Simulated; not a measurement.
Run report: CH2OSe, single-point calculation

System: CH2OSe.
Method: RKS r2SCAN-D4/def2-TZVPP.

The geometry comes from this level: PBE0-D4/def2-TZVP.

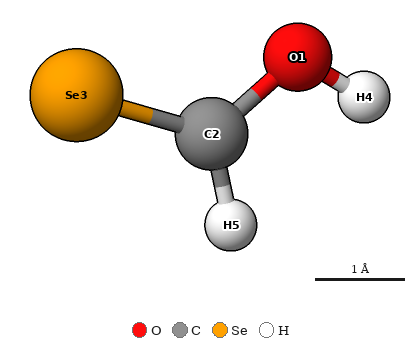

The structure (ball-and-stick view, seen at a tilt; atoms are numbered from 1 in the order of the input).

**Input file**
```yaml
crystal:
  periodic: [false, false, false]
  atoms:
    - {symbol: O, position_ang: [-0.592262, -0.828387, -0.046815]}
    - {symbol: C, position_ang: [0.252243, 0.186898, 0.077325]}
    - {symbol: Se, position_ang: [1.764495, 0.099060, 0.958776]}
    - {symbol: H, position_ang: [-1.359324, -0.563787, -0.570039]}
    - {symbol: H, position_ang: [-0.065150, 1.106217, -0.419247]}
basis:
  gaussian: {orbitals: def2-TZVPP}
hamiltonian: {xc: r2scan, dispersion: d4}
```

Hardware: 2 threads of Arm Neoverse V2, 23 GiB of memory available, shared host.

Launch command:
```bash
dft run in.yaml --threads 2 --pin off --events-out ev --progress --plain --max-ram 4352MiB
```

**Output**
```
Functional definition: r2SCAN
  name "r2SCAN"
  cite "Furness, Kaplan, Ning, Perdew & Sun, J. Phys. Chem. Lett. 11, 8208 (2020) doi:10.1021/acs.jpclett.0c02405"
  cite "Furness, Kaplan, Ning, Perdew & Sun, J. Phys. Chem. Lett. 11, 9248 (2020) doi:10.1021/acs.jpclett.0c03077"
  parent r2scan
  parameter k0 = 0.174
  parameter k1 = 0.065
  parameter a1 = 4.9479
  exchange = r2scan_x(k0 = k0, k1 = k1, a1 = a1)
  correlation = r2scan_c
836 factors; their error is unknown
mean field evaluation 1: about -68458.3923 eV, gradient 5.7e1 eV
mean field evaluation 2: about -68434.6017 eV, gradient 1.1e2 eV
mean field evaluation 4: about -68464.6703 eV, gradient 1.1e1 eV
mean field evaluation 8: about -68464.9121 eV, gradient 1.9e-1 eV
mean field evaluation 16: about -68464.8765 eV, gradient 1.5e-4 eV
mean field -68464.87650585 eV, -2516.0378044298 hartree, gradient 5.2e-5 eV, S^2 0.000000; 0 other end points of the search recorded, 0 dependent functions left out
reference -68464.87651409 eV, -2516.0378047329 hartree; 25, 25 occupied and 113, 113 virtual orbitals, 836 factors
Total energy: -68464.89345714 eV, -2516.0384273784 hartree
```

**Results in brief**

```csv
quantity,value
outcome,converged
total energy,−68464.8935 eV
mean-field energy,−68464.8765 eV
dispersion energy,−0.0169 eV
SCF solution under orbital rotations,stable
wall time,2.8 s (CPU time 5.1 s)
peak memory,0.15 GiB
```
